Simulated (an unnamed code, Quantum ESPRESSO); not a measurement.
# KBr (Pm-3m): faulty phonon inputs, part 2 of 2

Wanted: the program's answer to mistakes in the inputs for KBr (Pm-3m).

Quantum ESPRESSO 7.5; DFT LDA, scalar-relativistic, plane waves, JTH PAW pseudopotentials.

So far. Step 2 (Ground state): The cell stands at 0.01 GPa, close enough for phonons.

## Step 3: Linear response on the mesh (continued)

Frequencies (cm⁻¹) at each irreducible wavevector; negative means imaginary. Frequencies by wavevector:

| q (fractions) | star | mode 1 | mode 2 | mode 3 | mode 4 | mode 5 | mode 6 |
| --- | --- | --- | --- | --- | --- | --- | --- |
| 0 0 0 | 1 | 1.8 | 1.8 | 1.8 | 106.3 | 106.3 | 106.3 |
| 0 0 -0.5 | 3 | 57.79 | 57.79 | 81.52 | 81.52 | 110.6 | 157 |
| 0 -0.5 -0.5 | 3 | 49.34 | 76.26 | 85.54 | 85.54 | 130.3 | 130.3 |
| -0.5 -0.5 -0.5 | 1 | 96.48 | 96.48 | 96.48 | 117.7 | 117.7 | 117.7 |

Optical modes; normalised displacements of the dynamical-matrix file. The modes at Γ (shares of kinetic energy by element, %):

```
mode  frequency (cm⁻¹)  symmetry  K %  Br %
   1             106.3       T1u   67    33
   2             106.3       T1u   67    33
   3             106.3       T1u   67    33
```

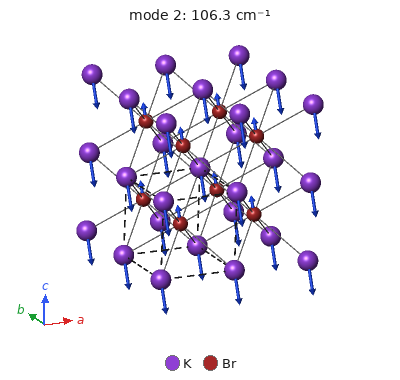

Displacement patterns of mode 2 at Γ; arrows are exaggerated. 2×2×2 cells are drawn. Some periodic images of atoms are drawn too.

Born charge (rows field, columns displacement), before the sum rule (e), principal values of the symmetric part by kind of site:

```csv
atom,atoms with these values,low,middle,high,mean
K1,1,1.20,1.20,1.20,1.20
Br2,1,-1.20,-1.20,-1.20,-1.20
```

In full for Br2:

```
-1.20  0.00  0.00
 0.00 -1.20  0.00
 0.00  0.00 -1.20
```

High-frequency dielectric tensor:

```
3.15 0.00 0.00
0.00 3.15 0.00
0.00 0.00 3.15
```

The acoustic modes at Γ come out as far as 1.8 cm⁻¹ from zero, where they should vanish, a small numerical error; the Born charges miss their sum rule by 0.0071 e, which is good.

## Step 4: Zone-centre response: too few response iterations

It starts from a fresh copy of the ground state of step 2.

ph.in

```
phonons
&INPUTPH
  prefix   = 'x'
  outdir   = './tmp'
  fildyn   = 'b.dyn'
  tr2_ph   = 1.0d-18
  epsil    = .true.
  niter_ph = 3
/
0.000000000 0.000000000 0.000000000
```

On the command line:

```sh
OMP_NUM_THREADS=1 mpirun -n 2 ph.x -nk 2 -in ph.in > ph.out
```

Output:

```text
[banners, grids, parts of the stress and lines that vanish by symmetry left out]
[banner, memory and clock lines left out]
Program PHONON v.7.5

[...]
Exchange-correlation= PW
                           (   1   4   0   0   0   0   0)
[...]
kinetic-energy cut-off    =      40.0000  Ry
     charge density cut-off    =     200.0000  Ry
     convergence threshold     =      1.0E-18
[...]
Exchange-correlation= PW
                           (   1   4   0   0   0   0   0)
[...]
q = (   0.0000000   0.0000000   0.0000000 )
     49 Sym.Ops. (with q -> -q+G )
     G cutoff =  265.7521  (  18037 G-vectors)     FFT grid: ( 36, 36, 36)
     G cutoff =  212.6017  (  13037 G-vectors)  smooth grid: ( 30, 30, 30)
     number of k points=    20
[...]
Mode symmetry, O_h (m-3m)  point group:
[...]
Dielectric constant
[...]
End of electric fields calculation
```

2 MPI ranks of Intel Xeon Platinum 8488C (Sapphire Rapids), shared host.

The run ended with an error.

The fault: too few response iterations.

The loop was cut before tr2_ph was met; niter_ph has to be raised, or the run recovered.

## Step 5: Ground state: a cutoff typed in eV

scf.in

```
&CONTROL
  calculation = 'scf'
  prefix      = 'x'
  outdir      = './tmp'
  pseudo_dir  = './pseudo'
  tprnfor     = .true.
  tstress     = .true.
/
&SYSTEM
  ibrav       = 0
  nat         = 2
  ntyp        = 2
  ecutwfc     = 544
  ecutrho     = 2720.0
  occupations = 'fixed'
  nbnd        = 10
/
&ELECTRONS
  conv_thr         = 1.0d-10
  mixing_beta      = 0.7
  electron_maxstep = 60
/
ATOMIC_SPECIES
 K      39.0983  K.upf
 Br     79.9040  Br.upf
CELL_PARAMETERS angstrom
     3.832695649    0.000000000    0.000000000
     0.000000000    3.832695649    0.000000000
     0.000000000    0.000000000    3.832695649
ATOMIC_POSITIONS crystal
 K      0.000000000   0.000000000   0.000000000
 Br     0.500000000   0.500000000   0.500000000
K_POINTS automatic
 6 6 6 0 0 0
```

On the command line:

```sh
OMP_NUM_THREADS=1 mpirun -n 2 pw.x -nk 2 -in scf.in > scf.out
```

Output:

```text
[banners, grids, parts of the stress and lines that vanish by symmetry left out]
[banner, memory and clock lines left out]
Program PWSCF v.7.5

[...]
kinetic-energy cutoff     =     544.0000  Ry
     charge density cutoff     =    2720.0000  Ry
     scf convergence threshold =      1.0E-10
[...]
Exchange-correlation= SLA PW NOGX NOGC
                           (   1   4   0   0   0   0   0)
[...]
48 Sym. Ops., with inversion, found
[...]
number of k points=    20
[...]
iteration #  4     ecut=   544.00 Ry     beta= 0.70
     Davidson diagonalization with overlap
     ethr =  8.36E-07,  avg # of iterations =  5.8

[key lines of the parts left out:]
total energy              =    -307.81724435 Ry
```

Hardware: 2 MPI ranks.

The run was cut off at its time limit.

The fault: a cutoff typed in eV.

pw.x reads Rydberg, so the basis is 13.6 times higher in energy and about 50 times larger than meant.

## Step 6: Outcome

| Property | Result |
| --- | --- |
| Too few response iterations (ph.x) | stopped with an error |
| A cutoff typed in eV (pw.x) | cut off at the time limit |

**Reading.** With too few response iterations the run ends without a converged result. With a cutoff typed in eV the run met its time limit without a result.

[Host names and launcher messages were left out of these logs when they were recorded.]

[Logs are printed without paths, hosts, clocks, repeated set-up lines and the standing remarks that a program may print on its own settings, such as how far it seeks lower states.]

[Hosts, paths, dates, database ids (printed as entryN), source tags and the programs' standing remarks are cut or masked in the printed files.]
